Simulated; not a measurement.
# C3H12AlP: one molecule under many settings, part 2 of 2

Gaussian basis; the settings change from run to run. Earlier steps stand in the parts before.

**9. B3LYP/cc-pVTZ**

Set apart from the defaults: atoms shaken by 0.15 Å, D4 dispersion, high accuracy.

Contents of in.yaml:

```yaml
crystal:
  periodic: [false, false, false]
  atoms:
    - {symbol: C, position_ang: [-0.657141, 1.469496, -1.710550]}
    - {symbol: Al, position_ang: [0.273160, -0.171121, -0.517293]}
    - {symbol: C, position_ang: [1.974082, 0.681940, 0.533584]}
    - {symbol: C, position_ang: [0.051735, -2.000770, -0.302258]}
    - {symbol: P, position_ang: [-1.408489, 0.171961, 1.386597]}
    - {symbol: H, position_ang: [-0.008254, 0.879227, -2.758607]}
    - {symbol: H, position_ang: [-0.752812, 1.964145, -1.448267]}
    - {symbol: H, position_ang: [-1.187086, 0.626404, -2.019250]}
    - {symbol: H, position_ang: [1.737191, 1.483633, 0.955045]}
    - {symbol: H, position_ang: [2.188797, 0.482683, 1.441532]}
    - {symbol: H, position_ang: [2.756949, 0.585985, 0.176636]}
    - {symbol: H, position_ang: [0.632885, -2.469866, 0.655643]}
    - {symbol: H, position_ang: [0.607838, -2.498599, -1.314907]}
    - {symbol: H, position_ang: [-0.943854, -2.457563, -0.676416]}
    - {symbol: H, position_ang: [-2.511640, 1.045418, 1.172188]}
    - {symbol: H, position_ang: [-2.140745, -0.824381, 2.003722]}
    - {symbol: H, position_ang: [-1.414766, 1.195478, 2.484592]}
basis:
  gaussian: {orbitals: cc-pVTZ}
hamiltonian: {xc: {name: B3LYP}, dispersion: d4}
accuracy: high
```

The run is started by

```bash
dft run in.yaml --threads 4 --pin off --events-out ev --progress --plain --max-ram 11315MiB
```

What it wrote, cut to the lines that bear on the results:

```text
Functional definition: B3LYP
  name "B3LYP"
  cite "Stephens, Devlin, Chabalowski & Frisch, J. Phys. Chem. 98, 11623 (1994) doi:10.1021/j100096a001"
  cite "Becke, Phys. Rev. A 38, 3098 (1988) doi:10.1103/PhysRevA.38.3098"
  cite "Lee, Yang & Parr, Phys. Rev. B 37, 785 (1988) doi:10.1103/PhysRevB.37.785"
  cite "Vosko, Wilk & Nusair, Can. J. Phys. 58, 1200 (1980) doi:10.1139/p80-159"
[...]
5874 factors; integrals over basis functions are off by at most 5.8e-8 eV
[...]
mean field -19172.96935609 eV, -704.5936279310 hartree, gradient 3.2e-8 eV, S^2 0.000000; 0 other end points of the search recorded, 0 dependent functions left out
reference -19172.96941427 eV, -704.5936300692 hartree; 29, 29 occupied and 297, 297 virtual orbitals, 5874 factors
Total energy: -19173.56383182 eV, -704.6154745110 hartree
```

It took 35 s on 4 threads of Arm Neoverse V2, shared host; peak memory 3.5 GiB.

**10. revPBE0/6-31G**

Contents of in.yaml:

```yaml
crystal:
  periodic: [false, false, false]
  atoms:
    - {symbol: C, position_ang: [-0.480019, 1.000492, -1.787477]}
    - {symbol: Al, position_ang: [0.342063, -0.092349, -0.362077]}
    - {symbol: C, position_ang: [1.923287, 0.632000, 0.574449]}
    - {symbol: C, position_ang: [0.124355, -2.053783, -0.446495]}
    - {symbol: P, position_ang: [-1.418453, 0.379304, 1.505150]}
    - {symbol: H, position_ang: [0.125778, 0.942210, -2.699663]}
    - {symbol: H, position_ang: [-0.547229, 2.061666, -1.526324]}
    - {symbol: H, position_ang: [-1.484783, 0.660899, -2.059368]}
    - {symbol: H, position_ang: [1.828710, 1.697178, 0.809557]}
    - {symbol: H, position_ang: [2.145387, 0.104168, 1.507656]}
    - {symbol: H, position_ang: [2.812286, 0.530943, -0.059532]}
    - {symbol: H, position_ang: [0.365812, -2.550756, 0.498768]}
    - {symbol: H, position_ang: [0.801386, -2.472991, -1.200393]}
    - {symbol: H, position_ang: [-0.887323, -2.358779, -0.733350]}
    - {symbol: H, position_ang: [-2.525008, 1.211196, 1.230221]}
    - {symbol: H, position_ang: [-2.131875, -0.692591, 2.083225]}
    - {symbol: H, position_ang: [-1.013475, 1.000895, 2.705853]}
basis:
  gaussian: {orbitals: 6-31G}
hamiltonian: {xc: {name: revPBE0}}
output: {forces: true}
```

Same command.

What it wrote, cut to the lines that bear on the results:

```text
Functional definition: revPBE0
  name "revPBE0"
  cite "Zhang & Yang, Phys. Rev. Lett. 80, 890 (1998) doi:10.1103/PhysRevLett.80.890"
  cite "Adamo & Barone, J. Chem. Phys. 110, 6158 (1999) doi:10.1063/1.478522"
  cite "Perdew, Burke & Ernzerhof, Phys. Rev. Lett. 77, 3865 (1996) doi:10.1103/PhysRevLett.77.3865"
[...]
1043 factors; integrals over basis functions are off by at most 2.3e-4 eV
[...]
mean field -19185.82210545 eV, -705.0659577579 hartree, gradient 6.2e-6 eV, S^2 0.000000; 0 other end points of the search recorded, 0 dependent functions left out
[...]
reference -19185.82214411 eV, -705.0659591786 hartree; 29, 29 occupied and 48, 48 virtual orbitals, 1043 factors
Total energy: -19185.82214411 eV, -705.0659591786 hartree
Atom 0 at    -0.480019     1.000492    -1.787477 Å, force    -0.093788     0.160946    -0.257670 eV/Å
[...]
Atom 7 at    -1.484783     0.660899    -2.059368 Å, force    -0.126569    -0.065039    -0.013501 eV/Å
Atom 8 at     1.828710     1.697178     0.809557 Å, force    -0.039787     0.136084     0.017777 eV/Å
Atom 9 at     2.145387     0.104168     1.507656 Å, force     0.004070    -0.085161     0.114748 eV/Å
Atom 10 at     2.812286     0.530943    -0.059532 Å, force     0.120945    -0.016466    -0.091745 eV/Å
Atom 11 at     0.365812    -2.550756     0.498768 Å, force     0.036430    -0.036400     0.133304 eV/Å
Atom 12 at     0.801386    -2.472991    -1.200393 Å, force     0.095807    -0.053831    -0.106070 eV/Å
Atom 13 at    -0.887323    -2.358779    -0.733350 Å, force    -0.137578    -0.009727    -0.037766 eV/Å
Atom 14 at    -2.525008     1.211196     1.230221 Å, force    -0.346695     0.289396    -0.166191 eV/Å
Atom 15 at    -2.131875    -0.692591     2.083225 Å, force    -0.201214    -0.411319     0.147809 eV/Å
Atom 16 at    -1.013475     1.000895     2.705853 Å, force     0.209781     0.212824     0.377326 eV/Å
Dipole moment:    -0.554910     0.148728     0.588567 e Å
```

It took 1.6 s on 4 threads of Arm Neoverse V2, shared host.

Largest force 0.481 eV/Å, dipole 3.95 D.

**11. All runs side by side**

```csv
level,charge,multiplicity,geometry,functions,energy (eV),time
RPBE/6-31G*,1,2,shaken,107,-19172.551,12 s
B2GP-PLYP/aug-pcseg-2,0,1,relaxed,514,-19182.121,2 min
B3LYP5/aug-cc-pVDZ,0,1,relaxed,231,-19188.714,3.4 s
PBEsol/def2-TZVPD,0,1,relaxed,305,-19137.143,5.5 s
wB97M-V/def2-SVP,0,1,shaken,138,-19180.455,6.5 s
LC-wPBE/cc-pVDZ,0,1,"shaken, point charge",138,-19184.004,2.5 s
wB97X/def2-TZVPD,0,1,relaxed,305,-19193.805,14 s
B3LYP/cc-pVTZ,0,1,shaken,326,-19173.564,35 s
revPBE0/6-31G,0,1,relaxed,77,-19185.822,1.6 s
```

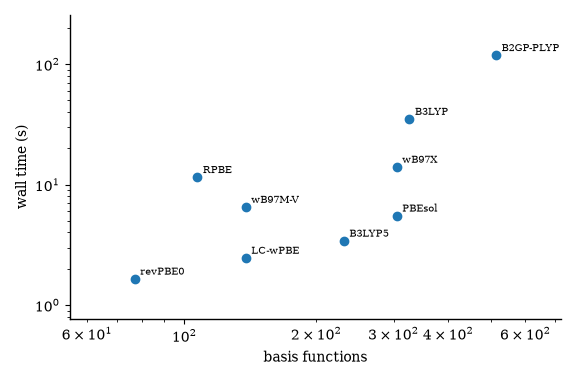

Wall time against the number of basis functions (shared host).

**12. What came out**

What follows sums up all 2 parts.

```
                                         quantity                         value
                                             runs                             9
                                         quickest          revPBE0/6-31G, 1.6 s
                                          slowest  B2GP-PLYP/aug-pcseg-2, 2 min
spread of total energies, same state and geometry                       56.7 eV
                  dipole, same state and geometry                3.40 to 3.95 D
```

B2GP-PLYP/aug-pcseg-2 took 72 times as long as revPBE0/6-31G. The jobs differ in tasks and options as well as level. Total energies at one charge and spin differ by 57 eV between levels, so only differences within one level mean anything. At the PBE0-D4/def2-TZVP geometry and in the same state, the sound runs without point charges leave forces up to 0.60 eV/Å (PBEsol/def2-TZVPD). At that geometry and state the dipole changes by 16 % between the lowest and highest value.
